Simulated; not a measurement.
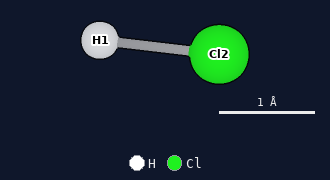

**Figure 1.** The input geometry (ball-and-stick view, seen at a tilt; atoms are numbered from 1 in the order of the input). Bond lengths as drawn: Cl–H 1.29 Å.

**Geometry relaxation of HCl**

HCl, computed with RKS PBE0-D4/def2-TZVP.

Figures and captions count atoms from 1; the log counts them from 0 in places.

The input
```yaml
crystal:
  periodic: [false, false, false]
  atoms:
    - {symbol: H, position_ang: [1.306545, 1.634041, 1.782638]}
    - {symbol: Cl, position_ang: [0.398833, 2.526890, 1.605575]}
basis:
  gaussian: {orbitals: def2-TZVP}
hamiltonian: {xc: pbe0, dispersion: d4}
relax: {f_tol: 0.005, max_steps: 200}
```

Hardware: 4 CPU threads, shared host.

Command:
```bash
dft run in.yaml --threads 4 --pin off --events-out ev --progress --plain --max-ram 66560MiB --backend cpu
```

The program's output
```
Functional definition: PBE0
  name "PBE0"
  cite "Adamo & Barone, J. Chem. Phys. 110, 6158 (1999) doi:10.1063/1.478522"
  cite "Perdew, Burke & Ernzerhof, Phys. Rev. Lett. 77, 3865 (1996) doi:10.1103/PhysRevLett.77.3865"
  parent pbe
  parameter a = 0.25
  parameter kappa = 0.804
  parameter beta = 0.06672455060314922
  exchange = (1 - a)*pbe_x(kappa = kappa, mu = beta*pi^2/3) + a*exact_x
  correlation = pbe_c(beta = beta)
312 factors; their error is unknown
mean field evaluation 1: about -12535.0588 eV, gradient 9.4e0 eV
mean field evaluation 2: about -12535.1392 eV, gradient 8.7e0 eV
mean field evaluation 4: about -12535.2771 eV, gradient 2.2e-1 eV
mean field evaluation 8: about -12535.3158 eV, gradient 5.7e-4 eV
mean field -12535.31575319 eV, -460.6643571876 hartree, gradient 4.2e-5 eV, S^2 0.000000; 0 other end points of the search recorded, 0 dependent functions left out
the calculation of the forces begins
reference -12535.31576857 eV, -460.6643577527 hartree; 9, 9 occupied and 34, 34 virtual orbitals, 312 factors
relax step   1: F+E_penalty+E_count = -12535.32033632 eV  Δ(F+E_penalty+E_count) = +0.000e0 eV  max|allowed force component| = 1.485e-1 eV/Å  Δτ_max = 0.0000 Å  (20 SCF iters, accepted)
these checks for a lower state are left out or cut short: starts, cluster_reference, orbital_swaps, neighbouring_geometries, increment
312 factors; their error is unknown
mean field evaluation 16: about -12535.3163 eV, gradient 9.5e-6 eV
mean field -12535.31634145 eV, -460.6643788056 hartree, gradient 9.9e-6 eV, S^2 0.000000; 0 other end points of the search recorded, 0 dependent functions left out
the calculation of the forces begins
reference -12535.31635681 eV, -460.6643793700 hartree; 9, 9 occupied and 34, 34 virtual orbitals, 312 factors
relax step   2: F+E_penalty+E_count = -12535.32092147 eV  Δ(F+E_penalty+E_count) = -5.852e-4 eV  max|allowed force component| = 6.059e-2 eV/Å  Δτ_max = 0.0020 Å  (25 SCF iters, accepted)
these checks for a lower state are left out or cut short: starts, cluster_reference, orbital_swaps, neighbouring_geometries, increment
312 factors; their error is unknown
mean field -12535.31645842 eV, -460.6643831041 hartree, gradient 1.0e-5 eV, S^2 0.000000; 0 other end points of the search recorded, 0 dependent functions left out
the calculation of the forces begins
reference -12535.31647376 eV, -460.6643836680 hartree; 9, 9 occupied and 34, 34 virtual orbitals, 312 factors
relax step   3: F+E_penalty+E_count = -12535.32103630 eV  Δ(F+E_penalty+E_count) = -1.148e-4 eV  max|allowed force component| = 6.592e-4 eV/Å  Δτ_max = 0.0013 Å  (25 SCF iters, accepted)
312 factors; their error is unknown
mean field evaluation 32: about -12535.1426 eV, gradient 8.7e0 eV
```

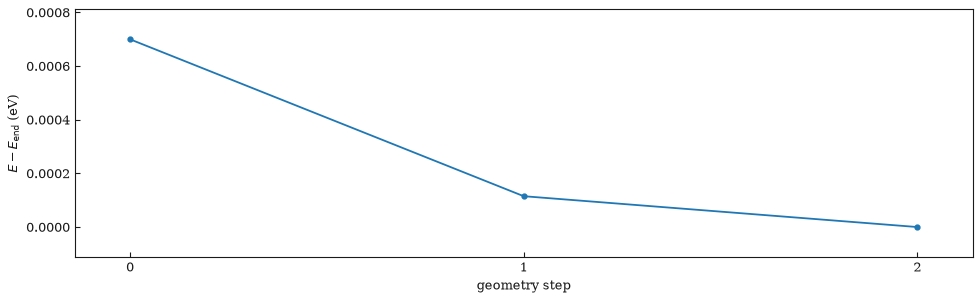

**Figure 2.** Progress of the relaxation, step by step (the first geometry is step 0 here and step 1 in the log). The atoms keep their places after the best rigid fit (all moves are under 0.005 Å). Distances before and after: H1–Cl2 1.285 → 1.279 Å. Over 2 geometry steps the energy falls by 0.001 eV. Largest force component: 0.15 eV/Å at the start, 0.00066 eV/Å at the end. (Atoms are counted from 1 in the order of the input.)

```
mean field -12535.31645842 eV, -460.6643831041 hartree, gradient 1.0e-5 eV, S^2 0.000000; 1 other end points of the search recorded, 0 dependent functions left out
the calculation of the forces begins
reference -12535.31647376 eV, -460.6643836680 hartree; 9, 9 occupied and 34, 34 virtual orbitals, 312 factors
Total energy: -12535.32105165 eV, -460.6645519022 hartree
Atom 0 at     1.304199     1.636349     1.782180 Å, force     0.000659    -0.000648     0.000129 eV/Å
Atom 1 at     0.401179     2.524582     1.606033 Å, force    -0.000659     0.000648    -0.000129 eV/Å
Dipole moment:     0.185434    -0.182398     0.036172 e Å
```

Trajectory as extended XYZ (Å, eV, eV/Å), 3 frames, from step=1 to step=3
```
2
Properties=species:S:1:pos:R:3:forces:R:3 step=1 energy=-12535.32034
H     1.3065    1.6340    1.7826   -0.1485   0.1461  -0.0290
Cl    0.3988    2.5269    1.6056    0.1485  -0.1461   0.0290
2
Properties=species:S:1:pos:R:3:forces:R:3 step=2 energy=-12535.32092
H     1.3052    1.6354    1.7824   -0.0606   0.0596  -0.0118
Cl    0.4002    2.5255    1.6058    0.0606  -0.0596   0.0118
2
Properties=species:S:1:pos:R:3:forces:R:3 step=3 energy=-12535.32104
H     1.3042    1.6363    1.7822    0.0007  -0.0006   0.0001
Cl    0.4012    2.5246    1.6060   -0.0007   0.0006  -0.0001
```

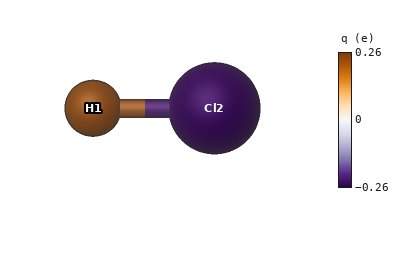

**Figure 3.** Mulliken charges, as the colour of each atom (ball-and-stick view, seen on its broad side; atoms are numbered from 1 in the order of the input). By element: H +0.25 and Cl −0.25 e.

Key numbers

- outcome: converged
- total energy: −12535.3211 eV
- mean-field energy: −12535.3165 eV
- dispersion energy: −0.0046 eV
- SCF solution under orbital rotations: stable
- largest force (length of the vector) at the end: 0.001 eV/Å
- dipole moment: 1.26 D
- peak memory: 1.1 GiB

Run time: the PBE0-D4/def2-TZVP relaxation behind this (2 atoms in its input) took 0.5 s of wall time on 4 threads of AMD EPYC 7R13. The machine was shared, and the program was a development build.
